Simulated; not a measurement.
## P_O in SnO2 (P4_2/mnm): charge-transition levels and formation energies

Charge states of P_O in SnO2 (P4_2/mnm), set against the band edges. Model: a cell of 72 host atoms with 1 O taken out and 1 P put in.

Method: place-levels on r2SCAN runs: charge-transition levels and formation energies with image-charge correction and potential alignment at the atomic sites; PAW set soft_1.

**Measured values to reproduce.**

“Effect of Cu F Co-doping on the Properties of AgSnO2 Contact” (2019, pmc:6679235) quotes from earlier work for SnO2, rutile (undoped SnO2, literature value): band gap (band gap of intrinsic SnO2, quoted experimental value) 3.6 eV [Literature value cited in passing in the theory part; measurement method, temperature and …].

This is a report of a sequence of runs, with most program output left out.

**1. Starting point**

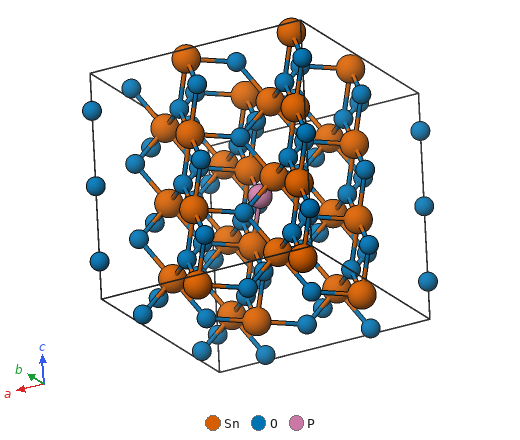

Start, viewed from a free direction; tin orange, oxygen blue, phosphorus pink. Bonds to atoms that aren't drawn are left out. Some periodic images of atoms are drawn too.

The cell holds 72 atoms: 24 Sn, 47 O and 1 P. Cell: a = 9.516 Å, b = 9.516 Å, c = 9.602 Å, α = 90.0°, β = 90.0°, γ = 90.0°. It derives from SnO2 (space group P4_2/mnm). Nearest the centre at fractional (0.403, 0.597, 0.500): P28 at 0.00 Å, Sn25 at 2.06 Å, Sn62 at 2.07 Å, Sn68 at 2.07 Å, O45 at 2.61 Å, O65 at 2.92 Å, O71 at 2.92 Å, O30 at 2.92 Å.

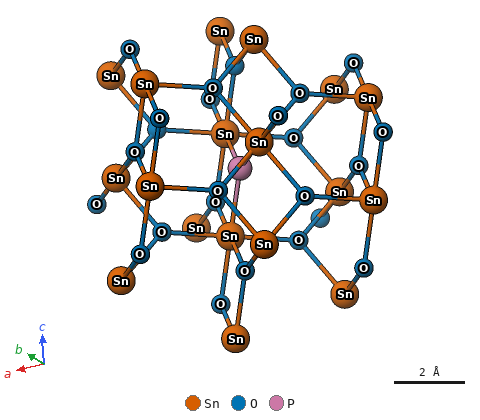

The atoms within 5 Å of the centre.

Structure file:

The host's dielectric constants go in as inputs: (4.60, 4.60, 4.91) for the electrons alone, (13.48, 13.48, 10.42) with the ions, from a response run on this crystal (DFPT, PBEsol) at that run's own cell.

The cell's shortest repeat is 9.5 Å.

**2. The runs of each charge state**

A transition level is the Fermi level at which two charge states cost the same, so each charge needs its own total energy, at its own relaxed structure.

Random displacements of about 0.05 Å break the site symmetry at the start, so that the relaxation can reach a distorted minimum if there is one. Forces are taken at one point at (¼, ¼, ¼). The cell holds 1 electron more than the neutral one, with a uniform background that keeps it neutral on the whole.

The sampling was tested on the host first: at the k-points planned (1x1x1 shifted 0.25 0.25 0.25) its energy lies 0.000 eV an atom from the dense-mesh value, under the bound of 0.02 eV set for this test; that bounds the host's error, not the defect's.

One of the inputs; charge, spin and start change from state to state.

Contents of qm1.relax/input.yaml:

```yaml
crystal:
  lattice:
    - [4.75775154, 0.0, 0.0]
    - [0.0, 4.75775154, 0.0]
    - [0.0, 0.0, 3.20068146]
  atoms:
    - { symbol: Sn, position: [0.5, 0.5, 0.5] }
    - { symbol: Sn, position: [0.0, 0.0, 0.0] }
    - { symbol: O, position: [0.19405723, 0.80594277, 0.5] }
    - { symbol: O, position: [0.80594277, 0.19405723, 0.5] }
    - { symbol: O, position: [0.30594277, 0.30594277, 0.0] }
    - { symbol: O, position: [0.69405723, 0.69405723, 0.0] }
  supercell: [2, 2, 3]
  defects: [{ substitution: { at: 27, symbol: P } }]
total_charge: -1
basis:
  ecutwfc: 500
  xc_grid: 2
hamiltonian:
  xc: r2scan
  pseudopotentials: { kind: paw, paw: { folder: soft_1 } }
kpoints:
  mp_grid: { grid: [1, 1, 1], shift: [0.25, 0.25, 0.25] }
scf:
  occupations: { method: fixed }
  max_iter: 60
output:
  forces: true
  charged_corrections: { epsilon: [4.6, 4.6, 4.91], static_epsilon: [13.48, 13.48, 10.42] }
relax:
  f_tol: 0.02
  max_steps: 80
  random_displacement: { amplitude: 0.05, seed: 4368 }
checkpoint:
  write: "../qm1.relax.run"
  compress: false
  write_wavefunctions: true
  write_every: 100000
```

Launch:

```sh
> dft run input.yaml --threads 4 --pin off --max-ram 15073MiB --backend cpu --events-out ev --progress --plain --runs-dir out
```

Defect states can disperse in a cell of this size, so the energy is taken again at a 2×2×2 shifted mesh, on the relaxed structure.

The run of this state that the levels use, under r2SCAN:

Contents of qm1.point/input.yaml:

```yaml
crystal:
  checkpoint: "../qm1.relax.run"
  host: checkpoint
total_charge: -1
basis:
  ecutwfc: 500
  xc_grid: 2
hamiltonian:
  xc: r2scan
  pseudopotentials: { kind: paw, paw: { folder: soft_1 } }
kpoints:
  mp_grid: { grid: [2, 2, 2], shift: [0.5, 0.5, 0.5] }
scf:
  occupations: { method: fermi_dirac, width: 0.01 }
  max_iter: 60
output:
  forces: true
  eigenvalues: true
  charged_corrections:
    epsilon: [4.6, 4.6, 4.91]
    static_epsilon: [13.48, 13.48, 10.42]
    defect_position: [0.402971, 0.597029, 0.5]
  eigenstates: { localisation: true }
  populations: true
  band_densities: [{ bands: [v1, v1] }, { bands: [c1, c1] }]
  write_density: true
  write_potential: true
  volumetric_format: npy
checkpoint:
  read: "../qm1.relax.run"
  write: "../qm1.point.run"
  compress: false
  write_wavefunctions: false
  write_every: 100000
```

Relaxations under r2SCAN at one point at (¼, ¼, ¼); times on 4 threads of Intel Xeon Platinum 8559C (Emerald Rapids), shared host:

```tsv
charge	moment (μB)	occupations	outcome	steps	largest displacement against the far atoms (Å)	time
−1	0	fixed	converged	8	0.70	2.5 min
0	1	fixed	converged	17	0.34	10 min
+1	0	fixed	converged	17	0.90	5 min
+1	2	fixed	converged	12	0.73	9.8 min
```

Single points under r2SCAN at a 2×2×2 shifted mesh; times on 4 threads of Intel Xeon Platinum 8559C (Emerald Rapids), shared host:

```tsv
charge	moment (μB)	occupations	outcome	time
−1	0	fermi-dirac	converged	2 min
0	1	fermi-dirac	converged	4.2 min
+1	0	fermi-dirac	converged	1.8 min
+1	2	fermi-dirac	converged	3.8 min
```

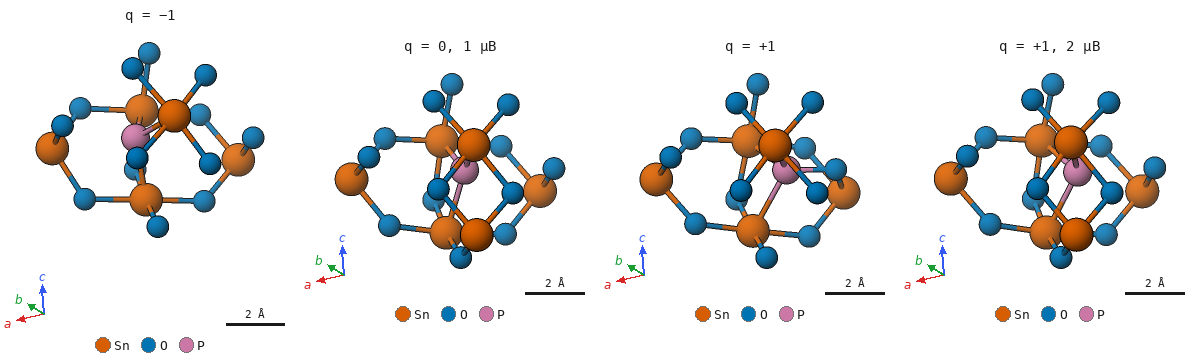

The structures near the centre after relaxation with r2SCAN, by charge.

Distances (Å) from P28 to the nearest atoms after relaxation with r2SCAN:

```tsv
charge	moment (μB)	1.	2.	3.	4.	5.	6.
−1	0	Sn 2.32	Sn 2.35	Sn 2.35	O 2.78	O 2.79	O 2.84
0	1	Sn 2.31	Sn 2.35	Sn 2.35	O 2.84	O 2.89	O 2.89
+1	0	O 1.70	Sn 2.35	Sn 2.47	Sn 2.47	O 2.76	O 2.76
+1	2	Sn 2.35	Sn 2.43	O 2.52	Sn 2.54	O 2.64	O 2.68
```

**3. place-levels, r2SCAN**

A charged cell interacts with its images and the background, and its potential has another zero than the host's. place-levels removes the first by a point-charge model, screened by the static dielectric constant since the ions have relaxed around the charge, and the second by comparing potentials at atoms far from the defect.

The host is a run of the defect-free crystal in the same cutoffs, grids and k-points, so that basis and sampling errors cancel in part in the differences. The host is run in a cell of 6 atoms on a matching mesh. Its band edges are searched through the zone by a band path, so the gap is smaller than, or equal to, that on the mesh. Chemical potentials are energies per atom of O (O2 molecule) and P (black phosphorus), run with the same functional and cutoff.

Contents of levels.point.yaml:

```yaml
host:
  run: host.point.run
states: [qm1.point.run, q0_M1.point.run, qp1.point.run, qp1_M2.point.run]
geometry_from:
  qm1.point.run: qm1.relax.run
  q0_M1.point.run: q0_M1.relax.run
  qp1.point.run: qp1.relax.run
  qp1_M2.point.run: qp1_M2.relax.run
  host.point.run: host.relax.run
chemical_potentials:
  O:
    energy: -565.989614
    dataset: <sha256 of the dataset>
  P:
    energy: -759.166194
    dataset: "<sha256 of the dataset>"
epsilon: [4.6, 4.6, 4.91]
static_epsilon: [13.48, 13.48, 10.42]
vertical:
  - { from: qm1.point.run, to: qm1.point_neutral.run }
  - { from: qp1.point.run, to: qp1.point_neutral.run }
  - { from: qp1_M2.point.run, to: qp1_M2.point_neutral.run }
```

Launch:

```sh
> dft place-levels levels.point.yaml -- --threads 4 --pin off --max-ram 15073MiB
```

Run time: 0.54 s. Hardware: 4 threads of Intel Xeon Platinum 8559C (Emerald Rapids), shared host.

Levels between the charges placed, in eV above the valence top:

```tsv
	gap (eV)	(+1/0)	(0/−1)
r2SCAN	1.80	1.89	2.06
```

Corrections by state:

```tsv
charge	moment (μB)	image terms and alignment (eV)	band filling (eV)	ε used	over the lowest of its charge, as the program ranks them, band filling apart (eV)
+1	0.0	0.298	-	principal values (10.42, 13.48, 13.48)	0.000
0	1.0	0.000	-	-	0.000
−1	0.0	-0.031	-	principal values (10.42, 13.48, 13.48)	0.000
+1	2.0	0.326	-	principal values (10.42, 13.48, 13.48)	1.212
```

The charged structures listed were also run neutral, and place-levels reads from each pair, by the potential or the spins, how wide the charge is by which they differ; that can be the carrier of either run.

```tsv
charge	rms radius (Å)	spread where it is widest against the cell (Å)	wide from (Å)	reading
+1	5.3	3.17	1.65	wide
−1	1.7	1.14	1.65	narrow
```

The neutral runs of these pairs need not share the spin of the lowest neutral state, and very wide values only mean spread over the cell.

From the program's caveats on the states, each cut to its opening words:

- charge +1: it parts from the run at its places by a charge that spreads by about 3.2 Å along one vector (1.6 Å or more is wide), by its potential at epsilon [4.6, 4.6, [...]
- charge +1: its alignment with the host at atomic sites is doubtful: the mean over the far sites moves by -0.0509 eV from their farther parts to their nearer, more than [...]
- charge +1: its displacements don't fall off away from the defect: farther atoms stand 0.051 Å off the host's places
- charge 0 (1 μB), +1 (2 μB): its displacements don't fall off away from the defect: farther atoms stand 0.049 Å off the host's places
- charge 0 (1 μB), +1 (2 μB): flagged: stability check not made
- charge −1: its displacements don't fall off away from the defect: farther atoms stand 0.044 Å off the host's places

The host's formation energy from the elements is -1.867 eV per atom; it sets how far the chemical potentials can move.

Limit set by the element alone; other compounds of these elements are not counted. Chemical potentials from the elements' reference states: O 0.00 eV, Sn -5.60 eV, P 0.00 eV. Formation energies (O-rich), with the Fermi level at the valence top and at the conduction bottom (gap 1.80 eV):

```tsv
charge	at valence top (eV)	at conduction bottom (eV)	correction included (eV)
+1	5.14	6.94	0.30
0	7.03	7.03	0.00
−1	9.09	7.30	-0.03
```

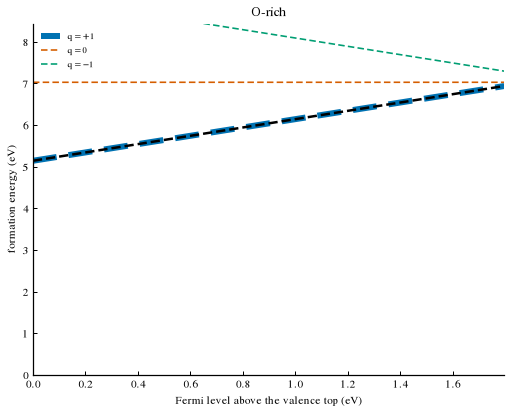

Formation energy against Fermi level; the thick line follows the lowest charge state.

Limit set by the element alone; other compounds of these elements are not counted. Chemical potentials from the elements' reference states: Sn 0.00 eV, O -2.80 eV, P 0.00 eV. Formation energies (Sn-rich), with the Fermi level at the valence top and at the conduction bottom (gap 1.80 eV):

```tsv
charge	at valence top (eV)	at conduction bottom (eV)	correction included (eV)
+1	2.34	4.14	0.30
0	4.23	4.23	0.00
−1	6.29	4.50	-0.03
```

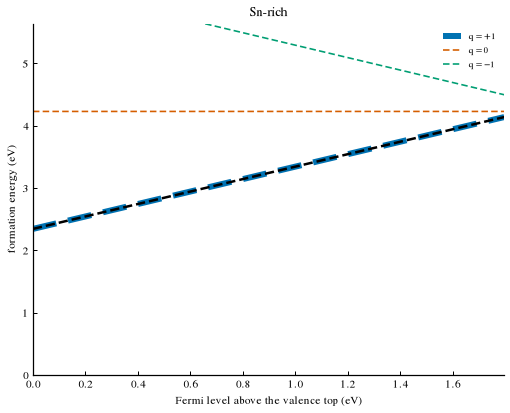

Formation energy against Fermi level; the thick line follows the lowest charge state.

**4. Effect of the sampling**

The relaxations' own energies give the levels at their sampling, for comparison.

Contents of levels.relax_mesh.yaml:

```yaml
host:
  run: host.relax.run
states: [qm1.relax.run, q0_M1.relax.run, qp1.relax.run, qp1_M2.relax.run]
chemical_potentials:
  O:
    energy: -565.989614
    dataset: <sha256 of the dataset>
  P:
    energy: -759.166194
    dataset: "<sha256 of the dataset>"
```

Launch:

```sh
> dft place-levels levels.relax_mesh.yaml -- --threads 4 --pin off --max-ram 15073MiB
```

It took 0.17 s on 4 threads.

Levels between neighbouring charges, in eV above the valence top:

```tsv
	gap (eV)	(+1/0)	(0/−1)
one point at (¼, ¼, ¼)	1.80	1.88	2.05
a 2×2×2 shifted mesh	1.80	1.89	2.06
```

Going from one point at (¼, ¼, ¼) to a 2×2×2 shifted mesh moves the levels that carry no band-filling term by up to 0.01 eV and formation energies against the elements by up to 0.01 eV.

**5. Results**

| Item | Value |
| --- | --- |
| gap of the host | 1.80 eV (r2SCAN) |
| level (plus 1/0) | 1.89 eV above the valence top, past the conduction bottom |
| level (0/minus 1) | 2.06 eV above the valence top, past the conduction bottom |
| lowest of the charges placed, just above the valence top (0.02 eV) | +1 |
| lowest of the charges placed, just below the conduction bottom (0.02 eV) | +1 |
| lowest formation energy at mid-gap of the charges run, O-rich | 6.04 eV |
| lowest formation energy at mid-gap of the charges run, Sn-rich | 3.24 eV |

**Reading.** Of the charges placed (−1, 0 and +1), +1 is the lowest from 0.02 eV above the valence top to 0.02 eV below the conduction bottom, a gap of 1.80 eV. (+1/0) lies 0.09 eV from a band edge, less than the doubt on such levels. Charges above +1 were not placed, so these runs say nothing of levels that involve them. States placed: +1 at 0 μB and 2 μB; 0 at 1 μB; −1 at 0 μB. Other spin states or structures, where not listed, weren't placed. At charge +1 the atom put in ends up to 0.9 Å from its starting place, so the name tells the start alone and the levels can join different sites. P is taken at its element; compounds, which aren't counted here, bound the chemical potentials and would shift these formation energies. Going from one point at (¼, ¼, ¼) to a 2×2×2 shifted mesh moves the levels that carry no band-filling term by up to 0.01 eV and formation energies against the elements by up to 0.01 eV. The program doubts the alignment of potentials for at least one state, a sign that the cell is small. Keep in mind: r2SCAN makes the gap too small and tends to spread out bound carriers; where a gas molecule sets a chemical potential or the host's formation energy, its binding is uncorrected; spin–orbit coupling, which can matter with heavy atoms, is left out.

Calculation against experiment:

| quantity | measured | r2SCAN |
| --- | --- | --- |
| band gap (least gap of the host) (eV) | 3.6 | 1.80 (-1.80 eV) |

Measured values from pmc:6679235 (2019).

How well it matches: The band gap is off by -1.80 eV. Local and semilocal functionals usually give gaps below the measured ones. Spin-orbit coupling, left out here, can change the gap with such heavy elements. Zero-point and thermal motion shift the measured gap.

[Logs are printed without paths, hosts, clocks, repeated set-up lines and the standing remarks that a program may print on its own settings, such as how far it seeks lower states.]

[Hosts, paths, dates, database ids (printed as entryN), source tags and the programs' standing remarks are cut or masked in the printed files.]

[Where a table of states has a column of steps, it counts the stored structures, which are thinned; the runs took as many ionic steps or more.]

[A defect's name tells the site on which it was built; relaxed atoms can leave that site.]

[For some hosts the program warned that the k-mesh of the response run may be too coarse for force constants and the static dielectric constant; such warnings are not shown here.]
